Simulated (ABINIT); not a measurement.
# Cu2O (Cuprite): G0W0 with ABINIT, start to end, part 3 of 3

Wanted: ground state, empty states, screening and self-energy for Cu2O (Cuprite).

ABINIT 10.8.3; LDA and many-body steps on it, plane waves. Known limits of the many-body steps: not at the basis limit; d shell near the gap, gap tends to lie low; coarse k mesh.

So far. Step 4 (Empty states on the mesh, 4×4×4 mesh, 147 bands): On this mesh the gap is 0.508 eV. Step 5 (Screening, 4×4×4 mesh, 135 bands, screening to 130.6 eV): Local fields lower ε∞ by 5 %.

The database entry behind the starting cell differs from later determinations by our own check (0.1 to 0.3 % short, probably kX units), so it need not match the best structure at ambient conditions.

## Step 6: Self-energy, 4×4×4 mesh, 135 bands, screening to 130.6 eV

The self-energy is evaluated for the states that the input lists, and the levels follow from it, in one-shot runs by the linearised quasiparticle equation.

This step: G0W0 on LDA, plane waves, norm-conserving pseudopotentials.

File run.abi:

```
acell 3*1.0 Angstrom
rprim 
  4.260000000000 0.000000000000 0.000000000000
  0.000000000000 4.260000000000 0.000000000000
  0.000000000000 0.000000000000 4.260000000000
ntypat 2
znucl 29 8
natom 6
typat 1 1 1 1 2 2
xred 
  0.250000000000 0.250000000000 0.250000000000
  0.250000000000 0.750000000000 0.750000000000
  0.750000000000 0.750000000000 0.250000000000
  0.750000000000 0.250000000000 0.750000000000
  0.000000000000 0.000000000000 0.000000000000
  0.500000000000 0.500000000000 0.500000000000
pp_dirpath "pseudos"
pseudos "Cu.upf, O.upf"
ecut 38
ngkpt 4 4 4
nshiftk 1
shiftk 0 0 0
kptopt 1
chksymbreak 0
istwfk *1
occopt 1
irdwfk 1
optdriver 4
nband 135
gwcalctyp 0
ecutsigx 38
symsigma 1
nkptgw 1
kptgw 
  0.0000000000 0.0000000000 0.0000000000
bdgw 
  42 47
ecuteps 4.8
irdscr 1
ppmodel 1
indata_prefix "in"
outdata_prefix "out"
tmpdata_prefix "tmp"
```

The run is started by

```sh
> OMP_NUM_THREADS=1 mpirun -n 4 abinit run.abi > log
```

Numbers of over 12 decimals in the logs are rounded to 6 here.

Log:

```text
.Version 10.8.3 of ABINIT. v10.8.2 released Aug 2026.

 Symmetries : space group Pn -3 m (#224); Bravais cP (primitive cubic)
[... echo of the input left out ...]
== DATASET  1 ==================================================================
-   mpi_nproc: 4, omp_nthreads: 1 (-1 if OMP is not activated)

--- !DatasetInfo
iteration_state: {dtset: 1, }
dimensions: {natom: 6, nkpt: 10, mband: 135, nsppol: 1, nspinor: 1, nspden: 1, mpw: 5904, }
cutoff_energies: {ecut:  38.0, pawecutdg:  -1.0, }
electrons: {nelect:   8.80000000E+01, charge:   0.00000000E+00, occopt:   1.00000000E+00, tsmear:   1.00000000E-02, }

 SIGMA: Calculation of the GW corrections

 Based on a program developped by R.W. Godby, V. Olevano, G. Onida, and L. Reining.
 Incorporated in ABINIT by V. Olevano, G.-M. Rignanese, and M. Torrent.
.Using double precision arithmetic ; gwpc =  8

[... cell and pseudopotentials left out ...]
--------------------------------------------------------------------------------

 ==== K-mesh for the wavefunctions ====
 Number of points in the irreducible wedge :    10
[... list of points left out ...]
 Together with 48 symmetry operations and time-reversal symmetry
 yields    64 points in the full Brillouin Zone.

 ==== Q-mesh for screening function ====
 Number of points in the irreducible wedge :    10
[... list of points left out ...]
 Together with 48 symmetry operations and time-reversal symmetry
 yields    64 points in the full Brillouin Zone.

 vcoul_init : cutoff-mode = AUXILIARY_FUNCTION
 q-points for optical limit:   1
     1)      0.000010    0.000020    0.000030
 setmesh: FFT mesh size selected  =    48x   48x   48
          total number of points  =       110592

 Number of electrons calculated from density =   88.0000; Expected =   88.0000
 average of density, n =  0.168678
 r_s =    1.1228
 omega_plasma =   39.6172 [eV]

 === KS Band Gaps ===
  >>>> For spin  1
   Minimum direct gap =   0.5079 [eV], located at k-point      :   0.0000  0.0000  0.0000
   Fundamental gap    =   0.5079 [eV], Top of valence bands at :   0.0000  0.0000  0.0000
                                       Bottom of conduction at :   0.0000  0.0000  0.0000
 SIGMA fundamental parameters:
 PLASMON POLE MODEL  1
 number of plane-waves for SigmaX                 5743
 number of plane-waves for SigmaC and W            251
 number of plane-waves for wavefunctions          5743
 number of bands                                   135
 number of independent spin polarizations            1
 number of spinorial components                      1
 number of k-points in IBZ                          10
 number of q-points in IBZ                          10
 number of symmetry operations                      48
 number of k-points in BZ                           64
 number of q-points in BZ                           64
 number of frequencies for dSigma/dE                 9
 frequency step for dSigma/dE [eV]                0.25
 number of omega for Sigma on real axis              0
 max omega for Sigma on real axis  [eV]           0.00
 zcut for avoiding poles [eV]                     0.10

 EPSILON^-1 parameters (SCR file):
 dimension of the eps^-1 matrix on file            251
 dimension of the eps^-1 matrix used               251
 number of plane-waves for wavefunctions          5743
 number of bands                                   135
 number of q-points in IBZ                          10
 number of frequencies                               2
 number of real frequencies                          1
 number of imag frequencies                          1

 matrix elements of self-energy operator (all in [eV])

 Perturbative Calculation

--- !SelfEnergy_ee
iteration_state: {dtset: 1, }
kpoint     : [   0.000,    0.000,    0.000, ]
spin       : 1
KS_gap     :    0.508
QP_gap     :    1.360
Delta_QP_KS:    0.852
data: !SigmaeeData |
     Band     E0 <VxcDFT>   SigX SigC(E0)      Z dSigC/dE  Sig(E)    E-E0       E
       42   5.725 -29.288 -35.274   6.148   0.747  -0.339 -29.168   0.121   5.845
       43   5.725 -29.288 -35.274   6.148   0.747  -0.339 -29.168   0.121   5.845
       44   5.725 -29.288 -35.274   6.148   0.747  -0.339 -29.168   0.121   5.845
       45   6.232 -27.936 -25.506  -1.142   0.755  -0.324 -26.963   0.973   7.206
       46   6.919 -10.402  -6.506  -3.388   0.821  -0.218  -9.985   0.417   7.336
       47   6.919 -10.402  -6.506  -3.388   0.821  -0.218  -9.985   0.417   7.336

== END DATASET(S) ==============================================================
================================================================================

 -outvars: echo values of variables after computation  --------
           etotal      0.0000000000E+00
            nband         135
             nkpt          10
          spgroup         224
 [... the other variables as echoed above ...]

 Calculation completed.
```

Wall time 8.7 s (4 MPI ranks of Arm Neoverse V2, shared host); peak memory 1.6 GiB.

Numbers from this step:

* G0W0 gap on the points computed: 1.361 eV
* starting gap on the mesh: 0.5080 eV
* k of the valence top: 0, 0, 0
* k of the conduction bottom: 0, 0, 0
* Z at the valence top: 0.747
* Z at the conduction bottom: 0.755
* least direct G0W0 gap on the computed points: 1.361 eV

The gap on the mesh goes from 0.51 eV to 1.36 eV, a correction of +0.85 eV.

Limits: finite bands, cutoff and mesh; d shell near the gap, gap tends to lie low; coarse k mesh. v1 is the top filled band, c1 the lowest empty one. The levels before and after the correction (eV, zero at the valence-band top of each column):

|  | conduction bottom | valence top |
| --- | --- | --- |
| Kohn-Sham | 0.51 | 0.00 |
| G0W0 | 1.36 | 0.00 |

|  | level | energy (eV) |
| --- | --- | --- |
| Kohn-Sham | Γ v3-v1 | 0.000 |
| Kohn-Sham | Γ c1 | 0.508 |
| Kohn-Sham | Γ c2-c3 | 1.194 |
| G0W0 | Γ v3-v1 | 0.000 |
| G0W0 | Γ c1 | 1.361 |
| G0W0 | Γ c2-c3 | 1.491 |

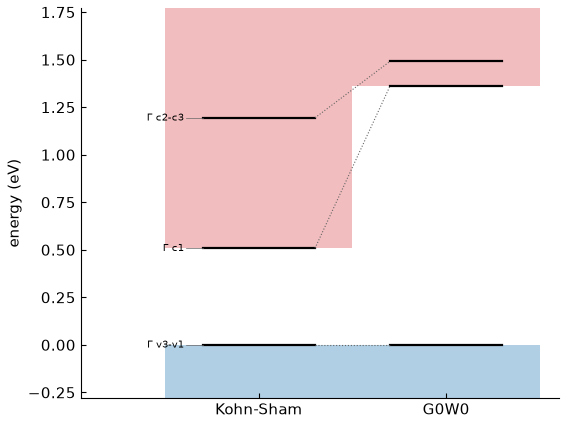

Levels before and after the correction. Shaded: valence and conduction bands.

## Step 7: Where the time went

Times are wall times on 4 MPI ranks of Arm Neoverse V2, shared host, good to a factor of about two.

| step | time | share | memory (GiB) |
| --- | --- | --- | --- |
| ground state | 71 s | 18 % | 0.42 |
| bands along the symmetry lines | 86 s | 22 % | 0.51 |
| empty states on the mesh | 68 s | 17 % | 0.45 |
| screening | 2.7 min | 41 % | 1.8 |
| self-energy | 8.7 s | 2 % | 1.6 |

## Step 8: Summary of results

| Item | Value |
| --- | --- |
| LDA gap | 0.51 eV, direct |
| G0W0 gap on the mesh | 1.36 eV |
| GW settings | 4×4×4 mesh, 135 bands, screening to 130.6 eV, Godby-Needs plasmon pole |
| known limits | not at the basis limit; d shell near the gap, gap tends to lie low; coarse k mesh |

In words: G0W0 moves the gap on the mesh from 0.51 eV to 1.36 eV (+0.85 eV), with Z of 0.75 and 0.76 at the edges. Local fields lower the RPA ε∞ on this mesh from 12.05 to 11.40. Only 1 of the mesh's irreducible points was corrected, so a valley elsewhere could overtake. The dearest step here is «screening». Bands and cutoff are finite, so the gap is not at the basis limit. The miss can reach some tenths of an eV and take either sign; the mesh is an error of its own. In the G0W0 run levels were corrected at 1 k point alone, so a gap called «on the mesh» is the least over those, and an edge elsewhere would be missed. The 4×4×4 mesh is coarse for this cell, which bears on the long-range parts of exchange and screening. A d shell, filled or nearly so, lies near the gap. One-shot GW converges very slowly in bands there, not always from below, and on a semilocal start the gap tends to come out low; starts rich in exact exchange can overshoot instead.

[Paths, hosts, dates, memory and timing lines, banners, echoed tables and standing remarks are left out of the program output.]

[Logs are printed without paths, hosts, clocks, repeated set-up lines and the standing remarks that a program may print on its own settings, such as how far it seeks lower states.]

[Runs of the session that timed out or met a known fault of the program may be left out.]

[Hosts, paths, dates, database ids (printed as entryN), source tags and the programs' standing remarks are cut or masked in the printed files.]

[G0W0 gaps are taken among the corrected bands and points alone; a level outside them can change the order at an edge.]

[Where the unnamed code stands beside ABINIT at settings called matched, ABINIT's density can come from a denser mesh and the files from another edition; pairs whose starting gaps differed by over 0.03 eV were left out, so agreement reads better than it is.]
